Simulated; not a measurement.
# Cu(PF3)H (CuF₃HP): single points with varied inputs

How do the results and run time of Cu(PF3)H (CuF₃HP) respond when the settings are drawn wide?

Program: an electronic-structure code, Gaussian basis. Level of theory: the settings change from run to run. These are calculated values, not measurements.

## 1. The geometry

The geometry comes from an earlier relaxation with PBE0-D4/def2-SVP; it is a stationary point.

6 atoms, charge 0, spin multiplicity 1.

Atoms are counted from 1 here; the program's logs count them from 0.

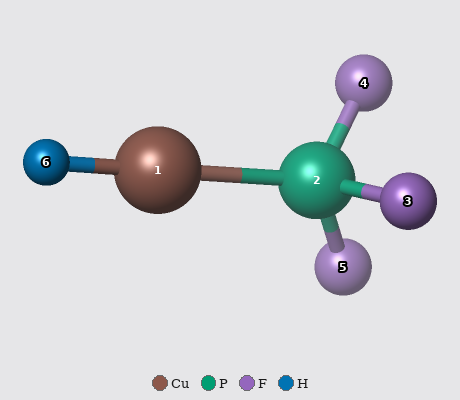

The geometry (copper brown, phosphorus teal, fluorine purple, hydrogen blue); atoms are numbered from 1 in the order of the file.

Coordinates:

```mol
CuF3HP
  3D, bonds by distance, orders not assigned

  6  5  0  0  0  0  0  0  0  0999 V2000
   -0.0121    0.0127   -1.5807 Cu  0  0
    0.0023    0.0001    0.6040 P   0  0
    0.1301    1.3718    1.3739 F   0  0
    1.1426   -0.8019    1.3435 F   0  0
   -1.2464   -0.5917    1.3661 F   0  0
   -0.0164    0.0090   -3.1069 H   0  0
  1  2  8  0
  1  6  8  0
  2  3  8  0
  2  4  8  0
  2  5  8  0
M  END
```

## 2. wB97X-V/ANO-RCC-VTZP

Options: charge +1, multiplicity 2, a point charge of -1.00 e beside it.

The input, in.yaml:

```yaml
crystal:
  periodic: [false, false, false]
  atoms:
    - {symbol: Cu, position_ang: [-0.012148, 0.012653, -1.580670]}
    - {symbol: P, position_ang: [0.002307, 0.000092, 0.604017]}
    - {symbol: F, position_ang: [0.130051, 1.371828, 1.373885]}
    - {symbol: F, position_ang: [1.142590, -0.801868, 1.343512]}
    - {symbol: F, position_ang: [-1.246437, -0.591708, 1.366146]}
    - {symbol: H, position_ang: [-0.016362, 0.009002, -3.106901]}
basis:
  gaussian: {orbitals: ANO-RCC-VTZP, point_charges: [{charge: -1.00, position_ang: [3.779, 0.580, -0.657]}]}
total_charge: 1
magnetization: {spin_polarized: true, initial_magnetization: 1}
hamiltonian: {xc: {name: wB97X-V}}
```

Run with:

```sh
$ dft run in.yaml --threads 4 --pin off --events-out ev --progress --plain --max-ram 3916MiB
```

What it wrote:

```text
Functional definition: wB97X-V
  name "wB97X-V"
  cite "Mardirossian & Head-Gordon, Phys. Chem. Chem. Phys. 16, 9904 (2014) doi:10.1039/C3CP54374A"
  cite "Becke, J. Chem. Phys. 107, 8554 (1997) doi:10.1063/1.475007"
  cite "Vydrov & Van Voorhis, J. Chem. Phys. 133, 244103 (2010) doi:10.1063/1.3521275"
  parameter omega = 0.3/bohr
  parameter cx = 0.167
  parameter cx1 = 0.603
  parameter cx2 = 1.194
  parameter css0 = 0.556
  parameter css1 = -0.257
  parameter cos0 = 1.219
  parameter cos1 = -1.850
  parameter b = 6.0
  parameter c = 0.01
  exchange = spin_sum(e_x_unif_sr(omega)*poly(b97_u_x, 1 - cx, cx1, cx2)) + cx*exact_x_sr(omega) + exact_x_lr(omega)
  correlation = spin_sum(e_c_pw_same_spin*poly(b97_u_same, css0, css1))
      + integral(e_c_pw_opposite_spin*poly(b97_u_opposite, cos0, cos1)) + vv10(b, c)
1642 factors; their error is unknown
289 factors; integrals over basis functions are off by at most 1.5e-5 eV
mean field evaluation 1: about -62490.7753 eV, gradient 9.5e1 eV
mean field evaluation 2: about -62309.8056 eV, gradient 3.5e2 eV
mean field evaluation 4: about -62507.7397 eV, gradient 1.5e1 eV
mean field evaluation 8: about -62508.6063 eV, gradient 1.5e0 eV
mean field evaluation 16: about -62508.8046 eV, gradient 1.7e-2 eV
mean field evaluation 32: about -62508.4953 eV, gradient 2.5e0 eV
mean field -62508.80457910 eV, -2297.1561982923 hartree, gradient 7.6e-5 eV, S^2 0.753329; 6 other end points of the search recorded, 0 dependent functions left out
reference -62508.80457598 eV, -2297.1561981778 hartree; 36, 35 occupied and 161, 162 virtual orbitals, 1642 factors
Total energy: -62508.80457598 eV, -2297.1561981778 hartree
Relativity: scalar
```

It took 1.7 min on 4 threads of Intel Xeon at 2.50GHz, shared host; peak memory 1.3 GiB.

⟨S²⟩ 0.753.

## 3. BLYP/def2-SVPD

Set apart from the defaults: multiplicity 3.

in.yaml: that of step 2 with these lines changed.

```diff
@@ -10,5 +10,5 @@
 basis:
-  gaussian: {orbitals: ANO-RCC-VTZP, point_charges: [{charge: -1.00, position_ang: [3.779, 0.580, -0.657]}]}
-total_charge: 1
-magnetization: {spin_polarized: true, initial_magnetization: 1}
-hamiltonian: {xc: {name: wB97X-V}}
+  gaussian: {orbitals: def2-SVPD}
+magnetization: {spin_polarized: true, initial_magnetization: 2}
+hamiltonian: {xc: {name: BLYP}}
+output: {forces: true}
```

Same command.

What it wrote (excerpt; [...] marks lines left out):

```text
Functional definition: BLYP
  name "BLYP"
  cite "Becke, Phys. Rev. A 38, 3098 (1988) doi:10.1103/PhysRevA.38.3098"
  cite "Lee, Yang & Parr, Phys. Rev. B 37, 785 (1988) doi:10.1103/PhysRevB.37.785"
[...]
1252 factors; their error is unknown
[...]
mean field -62082.13445670 eV, -2281.4763605016 hartree, gradient 2.3e-8 eV, S^2 2.002692; 6 other end points of the search recorded, 0 dependent functions left out
[...]
reference -62082.13482653 eV, -2281.4763740927 hartree; 37, 35 occupied and 98, 100 virtual orbitals, 1252 factors
Total energy: -62082.13482653 eV, -2281.4763740927 hartree
Atom 0 at    -0.012148     0.012653    -1.580670 Å, force     0.088847    -0.063922    -0.582062 eV/Å
Atom 1 at     0.002307     0.000092     0.604017 Å, force     0.677714    -0.609544    -3.147440 eV/Å
Atom 2 at     0.130051     1.371828     1.373885 Å, force    -0.304255     1.752543     1.521439 eV/Å
Atom 3 at     1.142590    -0.801868     1.343512 Å, force     1.320579    -0.835264     0.690091 eV/Å
Atom 4 at    -1.246437    -0.591708     1.366146 Å, force    -1.778566    -0.244138     1.424770 eV/Å
Atom 5 at    -0.016362     0.009002    -3.106901 Å, force    -0.004319     0.000326     0.093201 eV/Å
Dipole moment:    -0.030118     0.023077    -0.378243 e Å
```

It took 1.7 min on 4 threads of Intel Xeon at 2.50GHz, shared host.

Largest force 3.277 eV/Å, dipole 1.83 D, ⟨S²⟩ 2.003.

## 4. BLYP/aug-cc-pVDZ

Set apart from the defaults: charge -1, multiplicity 2, the search for lower states set to off.

in.yaml: that of step 3 with these lines changed.

```diff
@@ -10,5 +10,7 @@
 basis:
-  gaussian: {orbitals: def2-SVPD}
-magnetization: {spin_polarized: true, initial_magnetization: 2}
+  gaussian: {orbitals: aug-cc-pVDZ}
+total_charge: -1
+magnetization: {spin_polarized: true, initial_magnetization: 1}
 hamiltonian: {xc: {name: BLYP}}
+scf: {lower_state_search: off}
 output: {forces: true}
```

Launched as before.

What it wrote (excerpt; [...] marks lines left out):

```text
Functional definition: BLYP
  name "BLYP"
  cite "Becke, Phys. Rev. A 38, 3098 (1988) doi:10.1103/PhysRevA.38.3098"
  cite "Lee, Yang & Parr, Phys. Rev. B 37, 785 (1988) doi:10.1103/PhysRevB.37.785"
[...]
1514 factors; their error is unknown
[...]
mean field -62103.33827205 eV, -2282.2555863431 hartree, gradient 5.1e-6 eV, S^2 0.751363; 0 other end points of the search recorded, 0 dependent functions left out
[...]
reference -62103.33861212 eV, -2282.2555988405 hartree; 37, 36 occupied and 127, 128 virtual orbitals, 1514 factors
Total energy: -62103.33861212 eV, -2282.2555988405 hartree
Atom 0 at    -0.012148     0.012653    -1.580670 Å, force     0.037982    -0.027614     0.120759 eV/Å
Atom 1 at     0.002307     0.000092     0.604017 Å, force     0.596711    -0.506280    -6.096479 eV/Å
Atom 2 at     0.130051     1.371828     1.373885 Å, force    -0.159259     2.546937     2.263958 eV/Å
Atom 3 at     1.142590    -0.801868     1.343512 Å, force     2.003547    -1.343055     1.640081 eV/Å
Atom 4 at    -1.246437    -0.591708     1.366146 Å, force    -2.471343    -0.675506     2.193404 eV/Å
Atom 5 at    -0.016362     0.009002    -3.106901 Å, force    -0.007638     0.005519    -0.121723 eV/Å
Dipole moment:    -0.019596    -0.001307     1.284357 e Å
Checks for a lower state left out: stability, starts, cluster_reference, orbital_swaps, neighbouring_geometries, increment
```

It took 14 s on 4 threads of Intel Xeon at 2.50GHz, shared host.

Largest force 6.146 eV/Å, ⟨S²⟩ 0.751.

## 5. wB97X-V/cc-pVTZ-DK

Options: the search for lower states set to light.

in.yaml: that of step 4 with these lines changed.

```diff
@@ -10,7 +10,5 @@
 basis:
-  gaussian: {orbitals: aug-cc-pVDZ}
-total_charge: -1
-magnetization: {spin_polarized: true, initial_magnetization: 1}
-hamiltonian: {xc: {name: BLYP}}
-scf: {lower_state_search: off}
+  gaussian: {orbitals: cc-pVTZ-DK}
+hamiltonian: {xc: {name: wB97X-V}}
+scf: {lower_state_search: light}
 output: {forces: true}
```

Launched as before.

What it wrote (excerpt; [...] marks lines left out):

```text
Functional definition: wB97X-V
  name "wB97X-V"
  cite "Mardirossian & Head-Gordon, Phys. Chem. Chem. Phys. 16, 9904 (2014) doi:10.1039/C3CP54374A"
  cite "Becke, J. Chem. Phys. 107, 8554 (1997) doi:10.1063/1.475007"
  cite "Vydrov & Van Voorhis, J. Chem. Phys. 133, 244103 (2010) doi:10.1063/1.3521275"
[...]
      + integral(e_c_pw_opposite_spin*poly(b97_u_opposite, cos0, cos1)) + vv10(b, c)
1326 factors; their error is unknown
206 factors; integrals over basis functions are off by at most 7.3e-5 eV
[...]
mean field -62513.30272765 eV, -2297.3215022028 hartree, gradient 7.8e-5 eV, S^2 0.000000; 0 other end points of the search recorded, 0 dependent functions left out
[...]
reference -62513.30272549 eV, -2297.3215021232 hartree; 36, 36 occupied and 170, 170 virtual orbitals, 1326 factors
Total energy: -62513.30272549 eV, -2297.3215021232 hartree
Relativity: scalar
Atom 0 at    -0.012148     0.012653    -1.580670 Å, force     0.003800    -0.006930     0.130325 eV/Å
Atom 1 at     0.002307     0.000092     0.604017 Å, force     0.006263    -0.006683     0.710140 eV/Å
Atom 2 at     0.130051     1.371828     1.373885 Å, force    -0.053356    -0.571465    -0.363392 eV/Å
Atom 3 at     1.142590    -0.801868     1.343512 Å, force    -0.475957     0.334338    -0.345839 eV/Å
Atom 4 at    -1.246437    -0.591708     1.366146 Å, force     0.520432     0.246410    -0.357607 eV/Å
Atom 5 at    -0.016362     0.009002    -3.106901 Å, force    -0.001181     0.004330     0.226372 eV/Å
Dipole moment:     0.001518     0.002186     0.658096 e Å
```

Wall time 25 s (4 threads of Intel Xeon at 2.50GHz, shared host); peak memory 0.76 GiB.

Largest force 0.710 eV/Å, dipole 3.16 D.

## 6. All runs side by side

```csv
level,charge,multiplicity,geometry,functions,energy (eV),time
wB97X-V/ANO-RCC-VTZP,1,2,"relaxed, point charge",197,-62508.805,1.7 min
BLYP/def2-SVPD,0,3,relaxed,135,-62082.135,1.7 min
BLYP/aug-cc-pVDZ,-1,2,relaxed,164,-62103.339,14 s
wB97X-V/cc-pVTZ-DK,0,1,relaxed,206,-62513.303,25 s
```

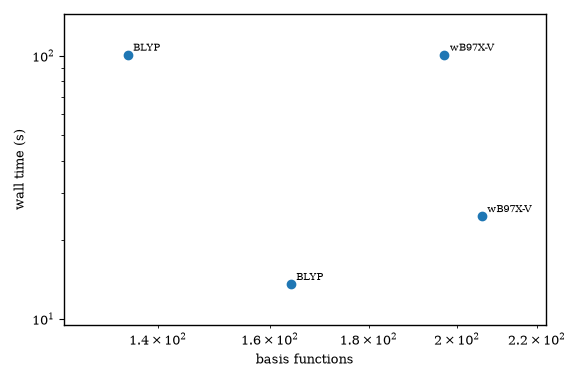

Wall time against the number of basis functions (shared host).

## 7. Results

```
quantity                          value
    runs                              4
quickest         BLYP/aug-cc-pVDZ, 14 s
 slowest  wB97X-V/ANO-RCC-VTZP, 1.7 min
```

**Reading.** The runs differ in state or geometry as well as level, so their energies can't be set against each other. wB97X-V/ANO-RCC-VTZP took 7 times as long as BLYP/aug-cc-pVDZ. The jobs differ in tasks and options as well as level. At the PBE0-D4/def2-SVP geometry and in the same state, runs without warnings or point charges leave forces up to 0.71 eV/Å (wB97X-V/cc-pVTZ-DK).
